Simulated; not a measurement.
# What KCaF3 (Pm-3m) distorts into, part 2 of 2

Which phase does KCaF3 (Pm-3m) fall into along its unstable mode, and how much energy does it gain?

DFT PBEsol, scalar-relativistic, plane waves, PAW; PAW set soft_1.

So far, highest frequency on the path or at a solved wavevector (cm⁻¹): step 2 (phonons on a q mesh) 511. Also lowest frequency on the path (cm⁻¹): step 2 -97.0.

## Step 4: The mode frozen in, largest atomic shift 0.45 Å

The atoms are moved along the unstable eigenvector, the largest shift by 0.45 Å, with the cell fixed.

Input file input.yaml:

```yaml
crystal:
  lattice:
    - [-4.4069609864, 0.0, 0.0]
    - [0.0, -4.4069609864, -4.4069609864]
    - [0.0, -4.4069609864, 4.4069609864]
  atoms:
    - { symbol: K, position: [0.5, 0.0, 0.5] }
    - { symbol: K, position: [0.5, 0.5, 0.0] }
    - { symbol: Ca, position: [0.0, 0.5, 0.5] }
    - { symbol: Ca, position: [0.0, 0.0, 0.0] }
    - { symbol: F, position: [0.0, 0.3010555915, 0.1989444085] }
    - { symbol: F, position: [0.0, 0.6989444085, 0.8010555915] }
    - { symbol: F, position: [0.0, 0.1989444085, 0.6989444085] }
    - { symbol: F, position: [0.0, 0.8010555915, 0.3010555915] }
    - { symbol: F, position: [0.5, 0.5, 0.5] }
    - { symbol: F, position: [0.5, 0.0, 0.0] }
kpoints:
  mp_grid: { grid: [6, 4, 4] }
hamiltonian:
  xc: pbesol
  pseudopotentials: { kind: paw, paw: { folder: soft_1 }, xc_functional: pbe }
scf:
  occupations: { method: gaussian, width: 0.02 }
output:
  forces: true
  stress: true
  eigenvalues: true
```

On the command line:

```bash
$ dft run input.yaml --threads 4 --pin off --max-ram 10240MiB --backend cpu --events-out ev --progress --plain --runs-dir out
```

Numbers of over 12 decimals in the logs are rounded to 6 here.

Log:

```text
[...]
Crystal: 10 atoms, lattice volume = 171.178 Å³
Basis set: ecut = 420 eV, 3395 PW (Γ), exchange–correlation on 60×90×90 points (8 copies of the dense FFT grid, shifted against one another)
Bands: 50, of which v1, the nominal top of the filled ones, is band 40 counted from 1 (39 counted from 0)
Symmetry: 16 space group operations
[...]
k-points: 24 of 96
[...]
k-point 0: bands = [... 36 lower, 1.1988, 1.2094, 1.2521, 1.2521, 7.7253, 10.1691, 10.1691, 10.3907, ... 5 higher]
  k-point 1: bands = [... 36 lower, 1.0263, 1.1658, 1.2049, 1.2438, 8.1437, 10.2851, 10.3043, 10.3407, ... 5 higher]
  k-point 2: bands = [... 36 lower, 1.0751, 1.0751, 1.2197, 1.2197, 9.1824, 9.1824, 10.5179, 10.5179, ... 5 higher]
  k-point 23: bands = [... 36 lower, 0.9239, 0.9239, 1.3132, 1.3132, 10.5152, 10.5152, 10.5782, 10.5782, ... 5 higher]
[key lines of the parts left out:]
SCF converged after 11 iterations
Free energy (F): -11439.918634 eV
Fermi energy:    4.539280 eV
P = ⅓ Tr σ = -1.1201 GPa (-11.201 kbar)
```

The job ended after 5.3 s (4 threads of Arm Neoverse V1, shared host; peak memory 0.57 GiB).

Numbers from this step:

- pressure: -1.120 GPa
- gap on the k-mesh: 6.372 eV
- energy from the undistorted cell: -15.30 meV/atom

The energy, extrapolated to zero smearing, is -15.30 meV/atom against the undistorted cell.

The run ends at a pressure of -1.12 GPa, with forces up to 0.058 eV/Å.

## Step 5: Energy along the mode, all amplitudes (two of the runs are shown above)

An imaginary frequency means negative curvature, so the energy should fall and then rise again as anharmonic terms take over.

This step gave:

| Quantity | Value |
| --- | --- |
| depth at the lowest point sampled | 15.30 meV/atom |
| largest atomic shift at that point | 0.45 Å |

Energy from the parent against largest atomic shift:

```tsv
largest atomic shift (Å)	energy from the parent (meV/atom)
0.000	0
0.040	-0.204
0.080	-0.809
0.140	-2.41
0.220	-5.57
0.320	-10.3
0.450	-15.3
0.600	-13.8
```

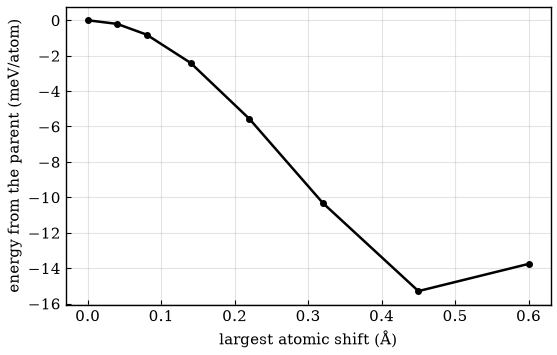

Energy from the parent against largest atomic shift.

Displacement at unit largest shift by atom:

```tsv
atom	x (Å)	y (Å)	z (Å)	size
K1	0.00	0.00	0.00	0.00
K2	0.00	0.00	0.00	0.00
Ca3	0.00	0.00	0.00	0.00
Ca4	0.00	0.00	0.00	0.00
F5	0.00	0.00	-1.00	1.00
F6	0.00	0.00	1.00	1.00
F7	0.00	1.00	0.00	1.00
F8	0.00	-1.00	0.00	1.00
F9	0.00	0.00	0.00	0.00
F10	0.00	0.00	0.00	0.00
```

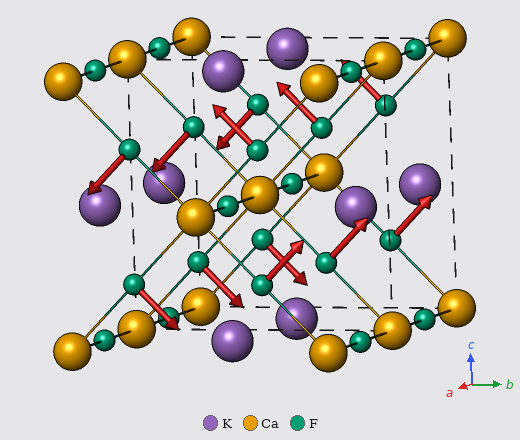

Displacement at unit largest shift as arrows, the longest 1 Å. 2×1×1 cells are drawn. Some periodic images of atoms are drawn too.

The lowest of the steps tried is at 0.45 Å, 15.3 meV/atom below the parent; the bottom of the well need not coincide with a step.

## Step 6: Relaxing from the distorted cell

Starting from the lowest point found, all atoms and the cell are let go, so that strain and other modes of the same symmetry can join in.

Edit input.yaml of step 4 so:

```diff
@@ -22,3 +22,3 @@
 scf:
-  occupations: { method: gaussian, width: 0.02 }
+  occupations: { method: fixed }
 output:
@@ -27 +27,6 @@
   eigenvalues: true
+relax:
+  adjacent_minimum: "off"
+  f_tol: 0.002
+  max_steps: 120
+  cell: { stress_tol: 0.03 }
```

Log:

```text
[...]
Crystal: 10 atoms, lattice volume = 171.178 Å³
Basis set: ecut = 420 eV, 3395 PW (Γ), exchange–correlation on 60×90×90 points (8 copies of the dense FFT grid, shifted against one another)
Bands: 50, of which v1, the nominal top of the filled ones, is band 40 counted from 1 (39 counted from 0)
Symmetry: 16 space group operations
[...]
k-points: 24 of 96
[...]
SCF iter   1: F=—  HF=-11453.477841 eV  |F-HF|=—  |Δ(HF+E_count)|=         —  Δρ=1.83e-1  dr2=5.25e1  ethr=3.10e-3  ⟨swp⟩=7.3  Hψ=5526  notcnv=0  defer=160
[...]
SCF iter  10: F=-11439.918634 eV  HF=-11439.918634 eV  |F-HF|=6.60e-9  |Δ(HF+E_count)|=   8.80e-7  Δρ=6.35e-6  dr2=6.21e-8  ethr=1.25e-10  ⟨swp⟩=13.6  Hψ=7665  notcnv=0
SCF 1 converged in 10 iterations: F = -11439.918634 eV  dr2 = 6.21e-8
[...]
relax step   1: F+E_penalty+E_count = -11439.91863399 eV  Δ(F+E_penalty+E_count) = +0.000e0 eV  max|allowed force component| = 5.801e-2 eV/Å  Δτ_max = 0.0000 Å  P = -1.120 GPa  Ω = 171.178 Å³  (10 SCF iters, dr2 threshold 1.00e-7 eV, accepted)
Crystal: 10 atoms, lattice volume = 166.887 Å³
Basis set: ecut = 420 eV, 3267 PW (Γ), exchange–correlation on 60×90×90 points (8 copies of the dense FFT grid, shifted against one another)
[...]
iter 1 solved again at ethr=4.66e-5 eV; its pass at ethr=3.10e-3 eV (dr2=3.73e-2 eV) is discarded
[...]
SCF iter   6: F=-11439.964191 eV  HF=-11439.964191 eV  |F-HF|=3.46e-7  |Δ(HF+E_count)|=   3.70e-6  Δρ=2.37e-5  dr2=5.59e-7  ethr=1.25e-9  ⟨swp⟩=11.4  Hψ=6344  notcnv=0
SCF 2 converged in 6 iterations: F = -11439.964191 eV  dr2 = 5.59e-7
[...]
relax step   2: F+E_penalty+E_count = -11439.96419113 eV  Δ(F+E_penalty+E_count) = -4.556e-2 eV  max|allowed force component| = 5.142e-2 eV/Å  Δτ_max = 0.0560 Å  P = -0.066 GPa  Ω = 166.887 Å³  energy of the carried Pulay correction = +6.670e-3 eV  (6 SCF iters, dr2 threshold 1.00e-6 eV, accepted)
Crystal: 10 atoms, lattice volume = 165.151 Å³
Basis set: ecut = 420 eV, 3227 PW (Γ), exchange–correlation on 60×90×90 points (8 copies of the dense FFT grid, shifted against one another)
[...]
SCF iter   6: F=-11439.977727 eV  HF=-11439.977727 eV  |F-HF|=8.28e-8  |Δ(HF+E_count)|=   2.25e-6  Δρ=1.30e-5  dr2=1.81e-7  ethr=6.23e-10  ⟨swp⟩=11.0  Hψ=6184  notcnv=0
SCF 3 converged in 6 iterations: F = -11439.977727 eV  dr2 = 1.81e-7
relax step   3: F+E_penalty+E_count = -11439.97772676 eV  Δ(F+E_penalty+E_count) = -1.354e-2 eV  max|allowed force component| = 8.828e-3 eV/Å  Δτ_max = 0.0716 Å  P = +0.083 GPa  Ω = 165.151 Å³  energy of the carried Pulay correction = +9.417e-3 eV  (6 SCF iters, dr2 threshold 4.99e-7 eV, accepted)
[...]
relax step   4: F+E_penalty+E_count = -11439.97735921 eV  Δ(F+E_penalty+E_count) = +3.676e-4 eV  max|allowed force component| = 4.896e-4 eV/Å  Δτ_max = 0.0081 Å  P = +0.000 GPa  Ω = 165.516 Å³  energy of the carried Pulay correction = +8.838e-3 eV  (5 SCF iters, dr2 threshold 5.46e-8 eV, accepted)
[...]
relax step   5: F+E_penalty+E_count = -11439.97130907 eV  Δ(F+E_penalty+E_count) = +6.050e-3 eV  max|allowed force component| = 3.491e-4 eV/Å  Δτ_max = 0.0000 Å  P = -0.093 GPa  Ω = 165.516 Å³  stress off target by 1.32e-1 GPa  SCF on the basis re-selected at this cell (its energy is not comparable with the rows above)  (7 SCF iters)
[...]
relax step   6: F+E_penalty+E_count = -11439.97201251 eV  Δ(F+E_penalty+E_count) = -7.034e-4 eV  max|allowed force component| = 5.600e-4 eV/Å  Δτ_max = 0.0040 Å  P = -0.005 GPa  Ω = 165.181 Å³  energy of the carried Pulay correction = +5.292e-4 eV  (5 SCF iters, dr2 threshold 4.36e-8 eV, accepted)
[...]
SCF iter   6: F=-11439.971560 eV  HF=-11439.971560 eV  |F-HF|=7.28e-12  |Δ(HF+E_count)|=  1.62e-10  Δρ=1.70e-7  dr2=2.59e-11  ethr=1.00e-12  ⟨swp⟩=13.8  Hψ=6804  notcnv=0
SCF 7 converged in 6 iterations: F = -11439.971560 eV  dr2 = 2.59e-11
relax step   7: F+E_penalty+E_count = -11439.97155970 eV  Δ(F+E_penalty+E_count) = +4.528e-4 eV  max|allowed force component| = 5.443e-4 eV/Å  Δτ_max = 0.0000 Å  P = -0.010 GPa  Ω = 165.181 Å³  stress off target by 2.21e-2 GPa  SCF on the basis re-selected at this cell (its energy is not comparable with the rows above)  (6 SCF iters)
[...]
SCF converged after 6 iterations
Free energy (F): -11439.971560 eV
[...]
Internal energy: -11439.971560 eV  (E = F + TS)
E sigma→0 (E₀):  -11439.971560 eV
Fermi energy:    1.595404 eV
[...]
--- Forces (eV/Å), atoms counted from 1 ---
  atom   1  K      0.00000000    -0.00000000     0.00000000
  atom   2  K      0.00000000     0.00000000     0.00000000
  atom   3  Ca     0.00000000     0.00000000     0.00000000
  atom   4  Ca    -0.00000000    -0.00000000     0.00000000
  atom   5  F     -0.00000000    -0.00000000     0.00054432
  atom   6  F      0.00000000     0.00000000    -0.00054432
  atom   7  F     -0.00000000    -0.00054432     0.00000000
  atom   8  F      0.00000000     0.00054432    -0.00000000
  atom   9  F      0.00000000     0.00000000     0.00000000
  atom  10  F      0.00000000    -0.00000000    -0.00000000
  max |Σ_I F_I| component: 3.39e-21 eV/Å
--- Stress (GPa, compression-positive) ---
        0.015095       0.000000      -0.000000
        0.000000      -0.022128      -0.000000
       -0.000000      -0.000000      -0.022128
  P = ⅓ Tr σ = -0.0097 GPa (-0.097 kbar)
--- Band table (eV; the first three rows and the last of 24) ---
  k-point 0: bands = [... 36 lower, 1.3510, 1.4499, 1.5730, 1.5730, 8.1594, 10.3853, 10.3853, 10.6638, ... 6 higher]
  k-point 1: bands = [... 36 lower, 1.3202, 1.4146, 1.4913, 1.5366, 8.5965, 10.5193, 10.5642, 10.6978, ... 6 higher]
  k-point 2: bands = [... 36 lower, 1.3194, 1.3194, 1.5300, 1.5300, 9.6647, 9.6647, 10.7713, 10.7713, ... 6 higher]
  k-point 23: bands = [... 36 lower, 1.2159, 1.2159, 1.5304, 1.5304, 10.8338, 10.8338, 10.8668, 10.8668, ... 6 higher]
--- Relaxed structure (5 steps of the walk, 5 accepted, 2 SCFs on fresh bases) ---
  F+E_penalty+E_count = -11439.97155970 eV   max|allowed force component| = 5.443e-4 eV/Å   (the final SCF, on the basis selected at the relaxed cell)
  cell:  # Å, volume = 165.1807 Å³
    - [-4.439930, 0, 0]
    - [0, -4.312972, -4.312972]
    - [0, -4.312972, 4.312972]
  atoms:
    - { symbol: K, position: [0.5, 0.0, 0.5] }
    - { symbol: K, position: [0.5, 0.5, 0.0] }
    - { symbol: Ca, position: [0, 0.5, 0.5] }
    - { symbol: Ca, position: [0, 4.723591104156021e-19, 1.5745303680520076e-19] }
    - { symbol: F, position: [0, 0.315069, 0.184931] }
    - { symbol: F, position: [0, 0.684931, 0.815069] }
    - { symbol: F, position: [0, 0.184931, 0.684931] }
    - { symbol: F, position: [0, 0.815069, 0.315069] }
    - { symbol: F, position: [0.5, 0.5, 0.5] }
    - { symbol: F, position: [0.5, 4.723591104156022e-19, 1.5745303680520066e-19] }
```

Run time: 28 s. Hardware: 4 threads; peak memory 0.59 GiB.

The steps of the relaxation:

```tsv
step	energy less that of the first step (eV)	largest force component (eV/Å)	pressure (GPa)	volume (Å³)
1	0.0000	0.0580	-1.12	171.18
2	-0.0456	0.0514	-0.07	166.89
3	-0.0591	0.0088	0.08	165.15
4	-0.0587	0.0005	0.00	165.52
5*	-0.0527	0.0003	-0.09	165.52
6	-0.0534	0.0006	-0.01	165.18
7*	-0.0529	0.0005	-0.01	165.18
```

Relaxation steps marked * repeat the geometry before them on a plane-wave basis chosen anew for their cell, so energy and pressure can jump there.

Forces are held to the 16 operations that the run works with; a distortion that breaks them can't arise in this run.

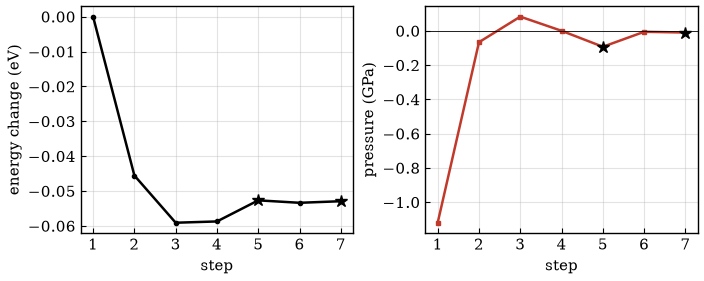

Energy and pressure along the relaxation. Stars mark steps on a basis chosen anew.

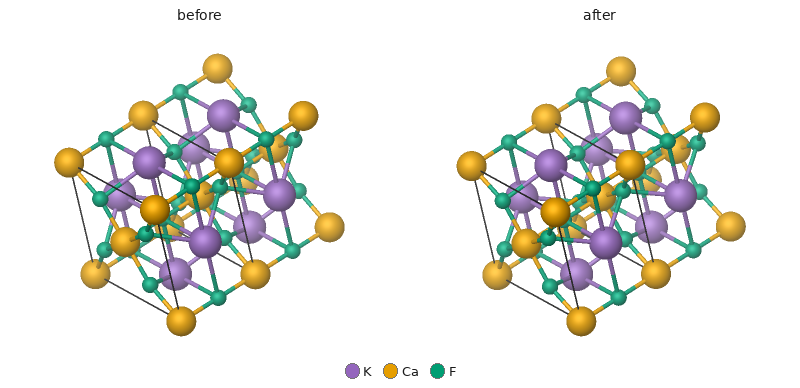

Before and after, at one scale.

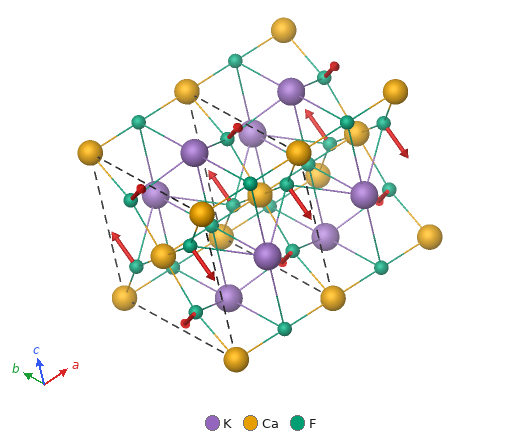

Displacements in the relaxation, exaggerated, measured against the changing cell; the longest in the cell stands for 0.12 Å. 2×1×1 cells are drawn. Some periodic images of atoms are drawn too.

```tsv
cell as run	before	after	change
a (Å)	4.407	4.440	+0.7 %
b (Å)	6.232	6.099	-2.1 %
c (Å)	6.232	6.099	-2.1 %
volume (Å³/atom)	17.12	16.52	-3.5 %
```

The atoms that moved most (Å, as changes of fractional coordinates times the final cell):

```tsv
atom	dx	dy	dz	length
F6	0.000	0.000	0.121	0.121
F7	0.000	0.121	0.000	0.121
F8	0.000	-0.121	0.000	0.121
F5	0.000	0.000	-0.121	0.121
```

Numbers from this step:

| Property | Result |
| --- | --- |
| pressure | -0.009720 GPa |
| gap on the k-mesh | 6.564 eV |
| volume per atom | 16.52 Å³ |

The distorted start has space group P4/mbm; the relaxation ends in P4/mbm.

## Step 7: The new phase in its own primitive cell

The relaxed structure is symmetrised, reduced to its primitive cell and relaxed tightly, as its phonons need.

input.yaml, the sections that differ from step 6:

```yaml
crystal:
  lattice:
    - [6.0994631892, 0.0, 0.0]
    - [0.0, 6.0994631892, 0.0]
    - [0.0, 0.0, 4.439929911]
  atoms:
    - { symbol: K, position: [0.0, 0.5, 0.5] }
    - { symbol: K, position: [0.5, 0.0, 0.5] }
    - { symbol: Ca, position: [0.5, 0.5, 0.0] }
    - { symbol: Ca, position: [0.0, 0.0, 0.0] }
    - { symbol: F, position: [0.315069135, 0.184930865, 0.0] }
    - { symbol: F, position: [0.684930865, 0.815069135, 0.0] }
    - { symbol: F, position: [0.184930865, 0.684930865, 0.0] }
    - { symbol: F, position: [0.815069135, 0.315069135, 0.0] }
    - { symbol: F, position: [0.5, 0.5, 0.5] }
    - { symbol: F, position: [0.0, 0.0, 0.5] }
kpoints:
  mp_grid: { grid: [4, 4, 6] }
relax:
  adjacent_minimum: "off"
  f_tol: 0.001
  max_steps: 60
  cell: { stress_tol: 0.01 }
# hamiltonian, scf, output: as in step 6
```

Log:

```text
[...]
Crystal: 10 atoms, lattice volume = 165.181 Å³
Basis set: ecut = 420 eV, 3227 PW (Γ), exchange–correlation on 90×90×60 points (8 copies of the dense FFT grid, shifted against one another)
Bands: 50, of which v1, the nominal top of the filled ones, is band 40 counted from 1 (39 counted from 0)
Symmetry: 16 space group operations
[...]
k-points: 24 of 96
[...]
- { symbol: K, position: [0.5, 0, 0.500000] }
    - { symbol: Ca, position: [0.5, 0.5, 0.0] }
    - { symbol: Ca, position: [0, 0, 0.0] }
    - { symbol: F, position: [0.315113, 0.184887, 0.0] }
    - { symbol: F, position: [0.684887, 0.815113, 0.0] }
    - { symbol: F, position: [0.184887, 0.684887, 0.0] }
    - { symbol: F, position: [0.815113, 0.315113, 0.0] }
    - { symbol: F, position: [0.5, 0.5, 0.500000] }
    - { symbol: F, position: [0, 0, 0.500000] }
[key lines of the parts left out:]
SCF converged after 6 iterations
Free energy (F): -11439.971598 eV
Fermi energy:    1.596998 eV
P = ⅓ Tr σ = -0.0018 GPa (-0.018 kbar)
```

The job ended after 16 s (4 threads; peak memory 0.58 GiB; 60 s of CPU time).

Little changed from the start: no atom moved by 0.005 Å and no cell edge by 0.1 %.

Numbers from this step:

```
pressure           : -0.001779 GPa
gap on the k-mesh  : 6.565 eV
volume per atom    : 16.51 Å³
direct gap on mesh : 6.587 eV
```

The largest force component left is 0.029 meV/Å and the pressure is -0.002 GPa, within the tolerances set. The cell now holds 16.51 Å³/atom.

## Step 8: The phases reached

The phases reached along the modes that were followed are set side by side.

Energies are those of the first relaxation, on the mesh of the frozen mode; space group, volume and gap are those of the last relaxation. Phases, by row:

```tsv
mode frozen in	space group	energy from parent (meV/atom)	volume (Å³/atom)	gap on mesh (eV)	lowest zone-centre optical mode (cm⁻¹)	largest shift (Å)
parent	Pm-3m	0	17.12	6.257	–	–
q = (-0.5, -0.5, -0.5), 97i cm⁻¹	I4/mcm	-21.35	16.5	6.612	-58	0.565
q = (-0.5, -0.5, -0.5), 97i cm⁻¹	R-3c	-22.3	16.58	6.643	-40.7	0.465
q = (-0.5, -0.5, -0.5), 97i cm⁻¹	Imma	-24.61	16.53	6.669	34.8	0.569
q = (0, -0.5, -0.5), 96i cm⁻¹	P4/mbm	-20.59	16.51	6.565	–	0.561
```

## Step 9: Outcome

```
unstable mode of the parent                                                      : q = (0, -0.5, -0.5), 96i cm⁻¹
depth at the lowest point sampled                                                : 15.3 meV/atom
largest atomic shift at that point                                               : 0.45 Å
space group reached (within 0.01 Å)                                              : P4/mbm
energy gained over the parent (first relaxation, on the mesh of the frozen mode) : 20.6 meV/atom
volume per atom, phase reached                                                   : 16.5 Å³
gap on the k-mesh, phase reached                                                 : 6.57 eV
```

In words: Along this mode the structure falls into P4/mbm, 20.6 meV/atom below the parent. At the parent's cell the well is 15.30 meV/atom deep on the steps tried, with its lowest point at a shift of 0.45 Å. Relaxing atoms and cell changes the gain by +5.29 meV/atom against the lowest step (energies at zero smearing). The modes of the phase reached were not computed on this path. Of the 4 patterns followed to their end from this parent, this one ends 4.02 meV/atom above the lowest, Imma. Another end point lies within 1 meV/atom; how such a difference moves with mesh and cutoff was not tested. Each path keeps the symmetry of its pattern, so a lower phase may lie along a pattern not tried. The PAW files were made for PBE and serve the other functionals too.

[Logs are printed without paths, hosts, clocks, repeated set-up lines and the standing remarks that a program may print on its own settings, such as how far it seeks lower states.]

[Hosts, paths, dates, database ids (printed as entryN), source tags and the programs' standing remarks are cut or masked in the printed files.]
